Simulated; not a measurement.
# YZn: a listed cell, distorted in several ways

How do energy, forces, pressure and gap of YZn change under random distortions, distortions that keep the symmetry, other functionals? Each case is one self-consistent run.

Program: an electronic-structure code. Level of theory: DFT PBE, scalar-relativistic, plane waves, PAW. These are calculated values, not measurements.

### 1 The starting structure

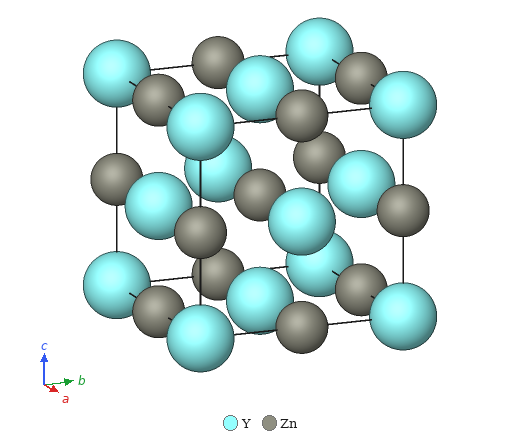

Start, viewed slightly off an axis; yttrium light teal, zinc grey. Atoms on the faces are drawn again on the opposite ones. The cell drawn here is the conventional one.

Coordinates:

```cif
data_structure
_symmetry_space_group_name_H-M 'Fm-3m'
_symmetry_Int_Tables_number 225
_cell_length_a 5.9260
_cell_length_b 5.9260
_cell_length_c 5.9260
_cell_angle_alpha 90.000
_cell_angle_beta 90.000
_cell_angle_gamma 90.000
_cell_volume 208.10
loop_
_atom_site_label
_atom_site_type_symbol
_atom_site_symmetry_multiplicity
_atom_site_Wyckoff_symbol
_atom_site_fract_x
_atom_site_fract_y
_atom_site_fract_z
_atom_site_occupancy
Y1 Y 4 a 0.00000 0.00000 0.00000 1
Zn1 Zn 4 b 0.50000 0.00000 0.00000 1
```

The structure comes from the Materials Project (structure only).

### 2 A distortion that keeps the symmetry

Against the listed cell: strain xx, yy, zz, yz, xz, xy = -0.6, -0.6, -0.6, +0.0, +0.0, +0.0 %.

input.yaml

```yaml
crystal:
  lattice:
    - [0.0, 2.9453572274, 2.9453572274]
    - [2.9453572274, 0.0, 2.9453572274]
    - [2.9453572274, 2.9453572274, 0.0]
  atoms:
    - { symbol: "Y", position: [0.0, 0.0, 0.0] }
    - { symbol: Zn, position: [0.5, 0.5, 0.5] }
basis:
  ecutwfc: 420
kpoints:
  mp_grid: { grid: [12, 12, 12] }
hamiltonian:
  xc: pbe
scf:
  occupations: { method: gaussian, width: 0.1 }
output:
  forces: true
  stress: true
  eigenvalues: true
```

Command:

```
> dft run input.yaml --threads 1 --pin off --max-ram 1331MiB --backend cpu --events-out ev --progress --plain --runs-dir out
```

The program printed, cut to the lines that bear on the results:

```text
Warning: RAYON_NUM_THREADS=1 ignored (pool sized by the plan → 1); use --threads N
[...]
Pseudopotentials: kind: paw
Pseudopotential: Y, paw, valence charge 11, recommended cutoff 420 eV (normal), Y.paw
Pseudopotential: Zn, paw, valence charge 12, recommended cutoff 420 eV (normal), Zn.paw
Functional definition: PBE
[...]
Crystal: 2 atoms, lattice volume = 51.103 Å³
Basis set: ecut = 420 eV, 965 PW (Γ), exchange–correlation on 60×60×60 points (8 copies of the dense FFT grid, shifted against one another)
Bands: 16, of which v1, the nominal top of the filled ones, is band 12 counted from 1 (11 counted from 0)
Symmetry: 48 space group operations
Space group: Fm-3m (ITA 225), of the structure as read, at distance tolerance 3.7e-5 Å
k-points: 72 of 1728
[...]
SCF iter   1: F=—  HF=-7167.888583 eV  |F-HF|=—  |Δ(HF+E_count)|=         —  Δρ=2.97e-3  dr2=3.91e-3  ethr=1.77e-3  ⟨swp⟩=5.8  Hψ=5612  notcnv=0
[...]
SCF iter   6: F=-7167.887699 eV  HF=-7167.887699 eV  |F-HF|=2.52e-8  |Δ(HF+E_count)|=   9.36e-7  Δρ=1.39e-5  dr2=5.38e-8  ethr=4.35e-10  ⟨swp⟩=4.0  Hψ=4991  notcnv=0
[...]
SCF converged after 6 iterations
Free energy (F): -7167.887699 eV
[...]
E sigma→0 (E₀):  -7167.882283 eV
Entropy (-TS):   -0.010832 eV (-5.416 meV/atom)
Fermi energy:    8.856672 eV
[...]
--- Forces (eV/Å), atoms counted from 1 ---
  atom   1  Y     -0.00000000     0.00000000    -0.00000000
  atom   2  Zn     0.00000000    -0.00000000    -0.00000000
[...]
--- Stress (GPa, compression-positive) ---
        0.795454       0.000000      -0.000000
       -0.000000       0.795454       0.000000
        0.000000       0.000000       0.795454
  P = ⅓ Tr σ = 0.7955 GPa (7.955 kbar)
--- Band table (eV; the first three rows and the last of 72) ---
  k-point 0: bands = ["-34.0023", "-13.9284", "-13.9284", "-13.9284", "1.6165", "1.6165", "1.7072", "1.7072", "1.7072", "2.3433", "10.5038", "10.5038", "10.5038", "11.5338", "11.5338", "13.8603"]
[...]
```

Wall time 5.7 s (1 thread of an x86-64 CPU, shared host); peak memory 0.38 GiB.

### 3 A random distortion, cell strained

What differs from the listed cell: strain xx, yy, zz, yz, xz, xy = -1.1, -1.4, -1.0, -0.5, -0.3, -1.0 %; atoms moved by 0.06 Å root mean square, at most 0.06 Å.

input.yaml

```yaml
crystal:
  lattice:
    - [-0.0383706816, 2.9077272924, 2.9197570197]
    - [2.920586656, -0.0438225777, 2.9252089158]
    - [2.8996975977, 2.8922901302, -0.0229335194]
  atoms:
    - { symbol: "Y", position: [-0.0155603113, 0.0061373877, 0.0112639711] }
    - { symbol: Zn, position: [0.5155603113, 0.4938626123, 0.4887360289] }
basis:
  ecutwfc: 420
kpoints:
  mp_grid: { grid: [12, 12, 12] }
hamiltonian:
  xc: pbe
scf:
  occupations: { method: gaussian, width: 0.1 }
output:
  forces: true
  stress: true
  eigenvalues: true
```

Command:

```
> dft run input.yaml --threads 1 --pin off --max-ram 1331MiB --backend cpu --events-out ev --progress --plain --runs-dir out
```

The program printed, cut to the lines that bear on the results:

```text
Warning: RAYON_NUM_THREADS=1 ignored (pool sized by the plan → 1); use --threads N
[...]
[... 4 set-up lines as earlier in the session ...]
[...]
Crystal: 2 atoms, lattice volume = 50.218 Å³
Basis set: ecut = 420 eV, 955 PW (Γ), exchange–correlation on 60×60×60 points (8 copies of the dense FFT grid, shifted against one another)
Bands: 16, of which v1, the nominal top of the filled ones, is band 12 counted from 1 (11 counted from 0)
Symmetry: 1 space group operations
Space group: P1 (ITA 1), of the structure as read, at distance tolerance 3.7e-5 Å
k-points: 868 of 1728 (time reversal used)
[...]
SCF iter   1: F=—  HF=-7167.857238 eV  |F-HF|=—  |Δ(HF+E_count)|=         —  Δρ=2.95e-3  dr2=3.75e-3  ethr=1.77e-3  ⟨swp⟩=5.7  Hψ=67540  notcnv=0
[...]
SCF iter   6: F=-7167.856325 eV  HF=-7167.856325 eV  |F-HF|=2.16e-8  |Δ(HF+E_count)|=   7.79e-7  Δρ=1.36e-5  dr2=5.60e-8  ethr=4.35e-10  ⟨swp⟩=4.1  Hψ=59013  notcnv=0
[...]
SCF converged after 6 iterations
Free energy (F): -7167.856325 eV
[...]
E sigma→0 (E₀):  -7167.850886 eV
Entropy (-TS):   -0.010879 eV (-5.439 meV/atom)
Fermi energy:    9.040247 eV
[...]
--- Forces (eV/Å), atoms counted from 1 ---
  atom   1  Y     -0.36002072     0.09731174     0.18441837
  atom   2  Zn     0.36005710    -0.09732371    -0.18443683
[...]
--- Stress (GPa, compression-positive) ---
        2.371060      -0.085833       0.121016
       -0.085833       2.010715      -0.102664
        0.121016      -0.102664       1.562980
  P = ⅓ Tr σ = 1.9816 GPa (19.816 kbar)
--- Band table (eV; the first three rows and the last of 868) ---
  k-point 0: bands = ["-33.7413", "-13.6808", "-13.6726", "-13.6629", "1.7687", "1.7754", "1.8572", "1.8634", "1.8691", "2.4875", "10.6276", "10.6643", "10.8121", "11.7247", "11.7808", "14.0783"]
[...]
```

Run time: 96 s. Hardware: 1 thread of an x86-64 CPU, shared host; peak memory 0.98 GiB.

### 4 Variant: eigensolver.kind davidson

Edit input.yaml of step 3 so:

```diff
@@ -16,5 +16,6 @@
   occupations: { method: gaussian, width: 0.1 }
+  eigensolver: { kind: davidson }
 output:
   forces: true
+  eigenvalues: true
   stress: true
-  eigenvalues: true
```

Command:

```
> dft run input.yaml --threads 1 --pin off --max-ram 1331MiB --backend cpu --events-out ev --progress --plain --runs-dir out
```

The program printed, cut to the lines that bear on the results:

```text
Warning: RAYON_NUM_THREADS=1 ignored (pool sized by the plan → 1); use --threads N
[...]
[... 4 set-up lines as earlier in the session ...]
[...]
Crystal: 2 atoms, lattice volume = 50.218 Å³
Basis set: ecut = 420 eV, 955 PW (Γ), exchange–correlation on 60×60×60 points (8 copies of the dense FFT grid, shifted against one another)
Bands: 16, of which v1, the nominal top of the filled ones, is band 12 counted from 1 (11 counted from 0)
[... 2 set-up lines as earlier in the session ...]
k-points: 868 of 1728 (time reversal used)
[...]
SCF iter   1: F=—  HF=-7167.855778 eV  |F-HF|=—  |Δ(HF+E_count)|=         —  Δρ=2.76e-3  dr2=3.43e-3  ethr=1.77e-3  ⟨swp⟩=6.0  Hψ=55831  notcnv=0
[...]
SCF iter   7: F=-7167.856325 eV  HF=-7167.856325 eV  |F-HF|=6.06e-9  |Δ(HF+E_count)|=   7.96e-8  Δρ=1.10e-5  dr2=3.08e-8  ethr=1.29e-9  ⟨swp⟩=3.0  Hψ=26977  notcnv=0
[...]
SCF converged after 7 iterations
Free energy (F): -7167.856325 eV
[...]
E sigma→0 (E₀):  -7167.850886 eV
Entropy (-TS):   -0.010879 eV (-5.439 meV/atom)
Fermi energy:    9.040230 eV
[...]
--- Forces (eV/Å), atoms counted from 1 ---
  atom   1  Y     -0.36004168     0.09731899     0.18442895
  atom   2  Zn     0.36004356    -0.09731791    -0.18443007
[...]
--- Stress (GPa, compression-positive) ---
        2.371365      -0.085830       0.121030
       -0.085830       2.010987      -0.102670
        0.121030      -0.102670       1.563259
  P = ⅓ Tr σ = 1.9819 GPa (19.819 kbar)
--- Band table (eV; the first three rows and the last of 868) ---
  k-point 0: bands = ["-33.7413", "-13.6808", "-13.6726", "-13.6628", "1.7683", "1.7750", "1.8568", "1.8630", "1.8687", "2.4875", "10.6276", "10.6643", "10.8121", "11.7246", "11.7807", "14.0783"]
[...]
```

Wall time 2.7 min (1 thread of an x86-64 CPU, shared host); peak memory 0.68 GiB.

| run | ending | energy change | pressure (GPa) | gap (eV) | force (eV/Å) | cycles | time |
| --- | --- | --- | --- | --- | --- | --- | --- |
| step 3 | converged | 0 | 2.0 | 0.00 | 0.42 | 6 | 96 s |
| variant | converged | 0.0 meV/atom | 2.0 | 0.00 | 0.42 | 7 | 2.7 min |

Same state: the changed solver leaves the energy within 0.5 meV/atom. Cost: 7 SCF cycles against 6, 2.7 min against 96 s.

### 5 Forces of step 3

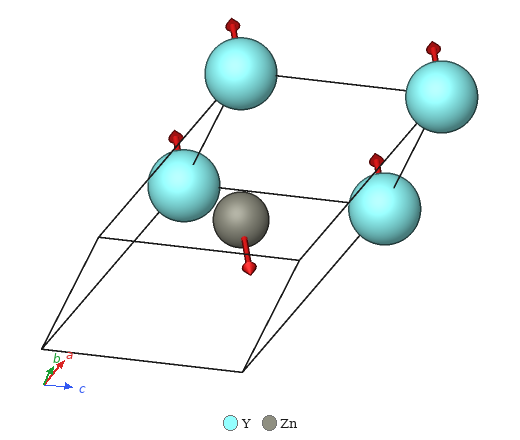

The distorted cell with the forces as red arrows; the longest stands for 0.42 eV/Å.

### 6 Functional and cell changed: r2SCAN

The change: strain xx, yy, zz, yz, xz, xy = -1.2, -1.2, -1.2, +0.0, +0.0, +0.0 %.

input.yaml

```yaml
crystal:
  lattice:
    - [0.0, 2.9270755976, 2.9270755976]
    - [2.9270755976, 0.0, 2.9270755976]
    - [2.9270755976, 2.9270755976, 0.0]
  atoms:
    - { symbol: "Y", position: [0.0, 0.0, 0.0] }
    - { symbol: Zn, position: [0.5, 0.5, 0.5] }
basis:
  ecutwfc: 500
kpoints:
  mp_grid: { grid: [12, 12, 12] }
hamiltonian:
  xc: r2scan
scf:
  occupations: { method: gaussian, width: 0.1 }
output:
  forces: true
  stress: true
  eigenvalues: true
  write_density: true
  write_potential: true
  elf: true
  volumetric_format: npy
```

Command:

```
> dft run input.yaml --threads 1 --pin off --max-ram 1331MiB --backend cpu --events-out ev --progress --plain --runs-dir out
```

The program printed, cut to the lines that bear on the results:

```text
Warning: RAYON_NUM_THREADS=1 ignored (pool sized by the plan → 1); use --threads N
[...]
[... 1 set-up line as earlier in the session ...]
Pseudopotential: Y, paw, valence charge 11, recommended cutoff 500 eV (meta_gga), Y.paw
Pseudopotential: Zn, paw, valence charge 12, recommended cutoff 500 eV (meta_gga), Zn.paw
Functional definition: r2SCAN
[...]
Crystal: 2 atoms, lattice volume = 50.157 Å³
Basis set: ecut = 500 eV, 1243 PW (Γ), exchange–correlation on 128×128×128 points (64 copies of the dense FFT grid, shifted against one another)
Bands: 16, of which v1, the nominal top of the filled ones, is band 12 counted from 1 (11 counted from 0)
[... 2 set-up lines as earlier in the session ...]
k-points: 72 of 1728
[...]
SCF iter   1: F=—  HF=-7185.604443 eV  |F-HF|=—  |Δ(HF+E_count)|=         —  Δρ=1.48e-2  dr2=8.63e-2  dr2_τ=3.58e-3  ethr=1.77e-3  ⟨swp⟩=5.4  Hψ=5866  notcnv=0
[...]
SCF iter   8: F=-7185.605579 eV  HF=-7185.605579 eV  |F-HF|=2.05e-9  |Δ(HF+E_count)|=   4.69e-8  Δρ=3.30e-6  dr2=7.04e-9  dr2_τ=1.44e-10  ethr=4.35e-10  ⟨swp⟩=9.1  Hψ=7635  notcnv=0
[...]
SCF converged after 8 iterations
Free energy (F): -7185.605579 eV
[...]
E sigma→0 (E₀):  -7185.600941 eV
Entropy (-TS):   -0.009276 eV (-4.638 meV/atom)
Fermi energy:    9.067466 eV
[...]
--- Forces (eV/Å), atoms counted from 1 ---
  atom   1  Y     -0.00000000     0.00000000    -0.00000000
  atom   2  Zn     0.00000000    -0.00000000    -0.00000000
[...]
--- Stress (GPa, compression-positive) ---
        1.257753      -0.000000      -0.000000
       -0.000000       1.257753       0.000000
        0.000000       0.000000       1.257753
  P = ⅓ Tr σ = 1.2578 GPa (12.578 kbar)
--- Band table (eV; the first three rows and the last of 72) ---
  k-point 0: bands = ["-35.3207", "-14.5734", "-14.5734", "-14.5734", "1.4754", "1.4754", "1.5580", "1.5580", "1.5580", "2.0730", "10.9456", "10.9456", "10.9456", "12.0644", "12.0644", "14.3089"]
[...]
```

Run time: 20 s. Hardware: 1 thread of an x86-64 CPU, shared host; peak memory 0.53 GiB.

The maps below are laid out on this run's own conventional cell (a, b, c = 5.854, 5.854, 5.854 Å).

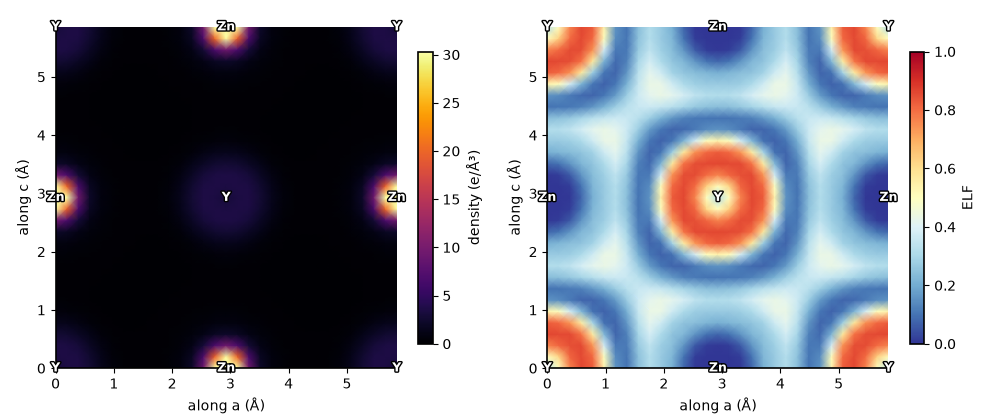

Density (left) and ELF (right) in a lattice plane of the grid's cell (edges 5.85 and 5.85 Å, at 0.000 of the third edge), which holds Y and Zn. Only atoms in the plane are labelled; the density scale stops at 30.32 e/Å³. Both are smooth fields of the valence electrons: close to the nuclei they are not physical.

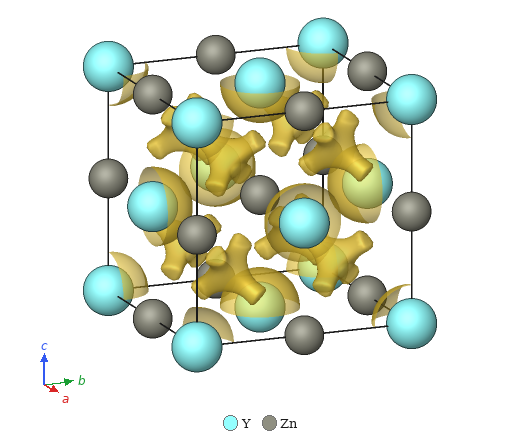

Surface of ELF = 0.47, drawn in one cell.

The highest ELF values outside the cores: 0.53 between the atoms, 2.4 Å from Zn.

### 7 Changing settings: occupations.method methfessel_paxton, occupations.width 0.005, scf.algorithm density_mixing

Edit input.yaml of step 6 so:

```diff
@@ -15,10 +15,7 @@
 scf:
-  occupations: { method: gaussian, width: 0.1 }
+  occupations: { method: methfessel_paxton, width: 0.005 }
+  algorithm: density_mixing
 output:
   forces: true
+  eigenvalues: true
   stress: true
-  eigenvalues: true
-  write_density: true
-  write_potential: true
-  elf: true
-  volumetric_format: npy
```

Command:

```
> dft run input.yaml --threads 1 --pin off --max-ram 1331MiB --backend cpu --events-out ev --progress --plain --runs-dir out
```

The program printed, cut to the lines that bear on the results:

```text
Warning: RAYON_NUM_THREADS=1 ignored (pool sized by the plan → 1); use --threads N
[...]
[... 4 set-up lines as earlier in the session ...]
[...]
Crystal: 2 atoms, lattice volume = 50.157 Å³
Basis set: ecut = 500 eV, 1243 PW (Γ), exchange–correlation on 128×128×128 points (64 copies of the dense FFT grid, shifted against one another)
Bands: 16, of which v1, the nominal top of the filled ones, is band 12 counted from 1 (11 counted from 0)
[... 2 set-up lines as earlier in the session ...]
k-points: 72 of 1728
[...]
SCF converged after 7 iterations
Stability not checked: this state was not tested for a lower state beside it, because cold or Methfessel-Paxton smearing, or corrected tetrahedra, fill the levels in a way that the test cannot read (fill_not_monotonic; see scf.lower_state_search)
Free energy (F): -7185.600772 eV
[...]
E sigma→0 (E₀):  -7185.600765 eV
Entropy (-TS):   -0.000027 eV (-0.014 meV/atom)
Fermi energy:    9.052156 eV
[...]
--- Forces (eV/Å), atoms counted from 1 ---
  atom   1  Y     -0.00000000     0.00000000    -0.00000000
  atom   2  Zn     0.00000000    -0.00000000    -0.00000000
[...]
--- Stress (GPa, compression-positive) ---
        1.230315       0.000000      -0.000000
        0.000000       1.230315      -0.000000
       -0.000000      -0.000000       1.230315
  P = ⅓ Tr σ = 1.2303 GPa (12.303 kbar)
--- Band table (eV; the first three rows and the last of 72) ---
  k-point 0: bands = ["-35.3208", "-14.5734", "-14.5734", "-14.5734", "1.4735", "1.4735", "1.5559", "1.5559", "1.5559", "2.0724", "10.9444", "10.9444", "10.9444", "12.0654", "12.0654", "14.3087"]
[...]
```

Run time: 17 s. Hardware: 1 thread of an x86-64 CPU, shared host; peak memory 0.53 GiB.

| run | ending | energy change | pressure (GPa) | gap (eV) | force (eV/Å) | cycles | time |
| --- | --- | --- | --- | --- | --- | --- | --- |
| step 6 | converged | 0 | 1.3 | 0.00 | 0.00 | 8 | 20 s |
| variant | converged | +0.1 meV/atom (σ→0) | 1.2 | 0.00 | 0.00 | 7 | 17 s |

Changing the smearing and solver hardly moves the energy: +0.1 meV/atom.

### 8 Summary of results

| step | case | energy (meV/atom) | pressure (GPa) | largest force (eV/Å) | gap on the mesh (eV) |
| --- | --- | --- | --- | --- | --- |
| 2 | a distortion that keeps the symmetry | +0.0 | 0.8 | 0.00 | 0.00 |
| 3 | a random distortion, cell strained | +15.7 | 2.0 | 0.42 | 0.00 |
| 6 | functional and cell changed: r2SCAN | n/a | 1.3 | 0.00 | 0.00 |

Energies are counted from step 2, with the smearing taken to zero. Other atoms or functionals have another zero of energy (n/a). A gap of 0.00 means none on the mesh at this level.

In words: Among the distorted cells of the listed formula and level the largest force, 0.42 eV/Å, comes in step 3, shared by 2 atoms. The distorted cells of the listed formula and level show no gap on the mesh.
